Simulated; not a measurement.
In doubt: masses and optical values from hybrid runs of this build are listed as unsure (in some of the runs), which bears on the screening that GW takes from such a start.

The crystal is HfO2 (P2_1/c).

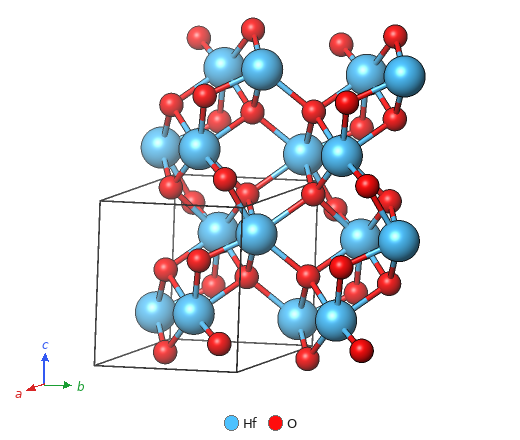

The structure (hafnium blue, oxygen red). 1×2×2 cells are drawn.

```xyz
12
Lattice="5.1180 0.0000 0.0000 0.0000 5.1857 0.0000 -0.8587 0.0000 5.2139" Properties=species:S:1:pos:R:3 pbc="T T T"
Hf    1.2314    0.2059    1.0845
Hf    3.4573    2.7987    1.5224
Hf    3.0279    4.9798    4.1294
Hf    0.8021    2.3870    3.6914
O     1.8842    3.9313    2.5032
O     2.8045    1.3384    0.1038
O     2.3751    1.2544    2.7107
O     1.4549    3.8473    5.1101
O     0.0821    1.7196    1.8076
O     4.6066    4.3124    0.7993
O     4.1773    3.4661    3.4062
O    -0.3473    0.8733    4.4146
```

The cell and positions come from the Crystallography Open Database and are kept as given unless a step says otherwise. Spin-orbit coupling is left out unless a run names it. PAW set soft_2, made with PBE.

Gaps computed with an electronic-structure code without a self-energy: HSE06 5.76 eV, r2SCAN 4.66 eV and PBE0 6.53 eV.

Q: Estimate the G0W0@HSE06 gap with 4×4×4 mesh, 758 empty bands, screening to 180 eV, default PAW files.

About 6.38 eV: on its mesh the run moves the gap from 5.76 eV by +0.61 eV. Among the scalar-relativistic levels given, PBE0 is nearest (+0.15 eV). Bands and cutoff are finite, so the gap is not at the basis limit. The miss can reach some tenths of an eV and take either sign; the mesh is an error of its own. The many-body steps are scalar-relativistic: spin-orbit coupling is not in them.

Wall times in the study that this comes from, which may hold more runs than are used here (HfO2, 12 atoms), all on 1 × NVIDIA H100 80GB HBM3 (shared by up to 6 runs) with 3 threads of AMD EPYC 7R13 (Zen 3), shared host:

| run | level | k-mesh | cutoff | empty bands | screening cutoff | frequencies | runs | wall time |
| --- | --- | --- | --- | --- | --- | --- | --- | --- |
| SCF and bands | PBE | 4×4×4 | 420 eV | – | – | – | 1 | 11 s |
| G0W0 | PBE | 2×2×2 to 4×4×4 | 350 eV to 930 eV | 124 to 1124 | 54 eV to 234 eV | contour deformation; plasmon pole | 8 | 10 s to 10 min each |
| SCF and bands | HSE06 | 4×4×4 | 420 eV | – | – | – | 1 | 58 s |
| SCF and bands | r2SCAN | 4×4×4 | 500 eV | – | – | – | 1 | 4.6 s |
| SCF and bands | PBE, spin-orbit | 4×4×4 | 420 eV | – | – | – | 1 | 13 s |
| G0W0 | HSE06 | 4×4×4 | 420 eV | 758 | 180 eV | contour deformation | 1 | 6.6 min |
| SCF and optical response | PBE | 4×4×4 | 420 eV | – | – | – | 1 | 78 s |
| dielectric response | PBE | 4×4×4 | 420 eV | – | – | – | 1 | 73 s |
| G0W0 (altered settings) | PBE | 2×2×2 | 420 eV | 146 | 2 eV | contour deformation | 1 | 14 s |
| SCF and bands | PBE0 | 4×4×4 | 420 eV | – | – | – | 1 | 66 s |
| SCF and bands | LDA | 4×4×4 | 420 eV | – | – | – | 1 | 11 s |
| SCF and bands | PBEsol | 4×4×4 | 420 eV | – | – | – | 1 | 9.4 s |
| G0W0 | PBEsol | 4×4×4 | 420 eV | 758 | 180 eV | contour deformation | 1 | 2.6 min |
| SCF and bands | dielectric-dependent PBE0 | 4×4×4 | 420 eV | – | – | – | 1 | 83 s |

[Paths, hosts, dates, memory and timing lines, banners, echoed tables and standing remarks are left out of the program output.]

[Logs are printed without paths, hosts, clocks, repeated set-up lines and the standing remarks that a program may print on its own settings, such as how far it seeks lower states.]

[Runs of the session that timed out or met a known fault of the program may be left out.]

[Cells called generated may have been cut or substituted from an entry of the Crystallography Open Database or the Materials Project.]

[Hosts, paths, dates, database ids (printed as entryN), source tags and the programs' standing remarks are cut or masked in the printed files.]
